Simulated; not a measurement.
**CaSiN: one candidate of a structure search**

The task: take a trial cell of CaSiN to zero force and stress.

Computed with an electronic-structure code (DFT PBE, scalar-relativistic, plane waves, PAW, unless a step's input says otherwise).

## 1. The system as given

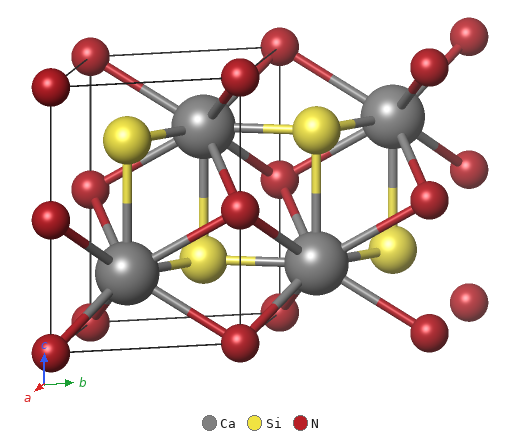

Start, viewed slightly off an axis; calcium grey, silicon yellow, nitrogen red. 1×2×1 cells are drawn. Atoms on the faces are drawn again on the opposite ones.

Coordinates:

```
CELL_PARAMETERS angstrom
4.20381 0.00000 0.00000
-2.10191 3.64061 0.00000
0.00000 0.00000 5.66524
ATOMIC_POSITIONS crystal
Ca 0.33333 0.66667 0.75000
Ca 0.66667 0.33333 0.25000
Si 0.33333 0.66667 0.25000
Si 0.66667 0.33333 0.75000
N 0.00000 0.00000 0.00000
N 0.00000 0.00000 0.50000
```

The cell is invented: species swapped into a database cell of LiGaIr (P6_3/mmc, No. 194), with Ca on the Li sites, Si on the Ga sites and N on the Ir sites. Its size is a rough estimate.

## 2. Probe: one point on a coarse mesh

input.yaml reads:

```yaml
crystal:
  lattice:
    - [4.20381125, 0.0, 0.0]
    - [-2.10190563, 3.64060734, 0.0]
    - [0.0, 0.0, 5.66523508]
  atoms:
    - { symbol: Ca, position: [0.33333333, 0.66666667, 0.75] }
    - { symbol: Ca, position: [0.66666667, 0.33333333, 0.25] }
    - { symbol: Si, position: [0.33333333, 0.66666667, 0.25] }
    - { symbol: Si, position: [0.66666667, 0.33333333, 0.75] }
    - { symbol: "N", position: [0.0, 0.0, 0.0] }
    - { symbol: "N", position: [0.0, 0.0, 0.5] }
basis:
  ecutwfc: 420
kpoints:
  mp_grid: { grid: [6, 6, 4] }
hamiltonian:
  xc: pbe
scf:
  occupations: { method: gaussian, width: 0.1 }
  lower_state_search: "off"
output:
  forces: true
  stress: true
  eigenvalues: true
```

Started as:

```
> dft run input.yaml --threads 1 --pin off --max-ram 2560MiB --backend cpu --events-out ev --progress --plain --runs-dir out
```

Log, shortened:

```text
[...]
SCF converged after 7 iterations
Free energy (F): -5664.161775 eV
[...]
E sigma→0 (E₀):  -5664.151476 eV
Entropy (-TS):   -0.020598 eV (-3.433 meV/atom)
Fermi energy:    9.758471 eV
[...]
--- Forces (eV/Å), atoms counted from 1 ---
  atom   1  Ca     0.00000000    -0.00000000     0.00000000
  atom   2  Ca    -0.00000000     0.00000000     0.00000000
  atom   3  Si     0.00000000    -0.00000000     0.00000000
  atom   4  Si     0.00000000     0.00000000     0.00000000
  atom   5  N      0.00000000     0.00000000     0.00000000
  atom   6  N     -0.00000000     0.00000000     0.00000000
[...]
--- Stress (GPa, compression-positive) ---
       19.667906       0.000000       0.000000
        0.000000      19.667906       0.000000
        0.000000       0.000000       8.885375
  P = ⅓ Tr σ = 16.0737 GPa (160.737 kbar)
--- Band table (eV; the first three rows and the last of 21) ---
  k-point 0: bands = ["-30.2406", "-30.2024", "-11.5485", "-11.5485", "-11.4759", "-11.4759", "-11.4727", "-11.1433", "-4.2669", "-2.7467", "1.9395", "2.9077", "6.0822", "6.0822", "7.9859", "7.9859", "8.0859", "8.4543", "8.4543", "8.8502", "9.6202", "11.6342", "11.6342", "11.9309", "11.9309"]
[...]
```

Wall time 1.7 s (1 thread of Intel Xeon Platinum 8488C (Sapphire Rapids), shared host); peak memory 0.38 GiB.

Read-out: pressure 16.1 GPa, largest force 0.00 eV/Å, gap on this mesh none (metal). A cheap, loose relaxation comes first.

## 3. Spin check on a coarse mesh

Edit input.yaml of step 2 so:

```diff
@@ -10,4 +10,4 @@
     - { symbol: Si, position: [0.66666667, 0.33333333, 0.75] }
-    - { symbol: "N", position: [0.0, 0.0, 0.0] }
-    - { symbol: "N", position: [0.0, 0.0, 0.5] }
+    - { symbol: "N", position: [0.0, 0.0, 0.0], spin: 1.0 }
+    - { symbol: "N", position: [0.0, 0.0, 0.5], spin: 1.0 }
 basis:
@@ -25 +25,4 @@
   eigenvalues: true
+  populations: true
+magnetization:
+  spin_polarized: true
```

Started as:

```
> dft run input.yaml --threads 1 --pin off --max-ram 2560MiB --backend cpu --events-out ev --progress --plain --runs-dir out
```

Log, shortened:

```text
[...]
SCF converged after 17 iterations
Magnetization: 0.2273 μB (19.1136 up, 18.8864 down)
Absolute magnetization: 0.4419 μB (∫|ρ↑−ρ↓|, with the PAW one-centre terms)
Spin contamination: 0.0402 ħ² per cell (⟨S²⟩ above its minimum at these occupations)
[...]
        0.000000       0.000000       9.093744
  P = ⅓ Tr σ = 16.1294 GPa (161.294 kbar)
--- Band table (eV; the first three rows and the last of 42) ---
[... band rows left out ...]
[...]
--- Löwdin populations: 6 sites ---
  site symbol       q [e]    m [muB]
     0     Ca      8.2496    -0.0030
     1     Ca      8.2496    -0.0030
     2     Si      4.5019    -0.0502
     3     Si      4.5019    -0.0502
     4      N      5.7867     0.1754
     5      N      5.7867     0.1754
  spilling = 0.024308 (of n_electrons = 38.000000)
```

It took 7 s on 1 thread of Intel Xeon Platinum 8488C (Sapphire Rapids), shared host; peak memory 0.44 GiB.

Per atom:

| atom | moment in the atom's sphere (μB) | Löwdin electrons |
| --- | --- | --- |
| Ca1 | -0.01 | 8.25 |
| Ca2 | -0.01 | 8.25 |
| Si3 | -0.02 | 4.50 |
| Si4 | -0.02 | 4.50 |
| N5 | 0.16 | 5.79 |
| N6 | 0.16 | 5.79 |

The Löwdin counts miss 0.92 of the 38 electrons, which the atomic orbitals do not span, so they are no charges.

The same cell is solved with trial moments on N. The largest site moment that stays is 0.16 μB and the cell's total 0.23 μB. The workflow keeps spin only above 0.25 μB on a site, so the next run goes without spin.

(Continued in part 2 of 3.)
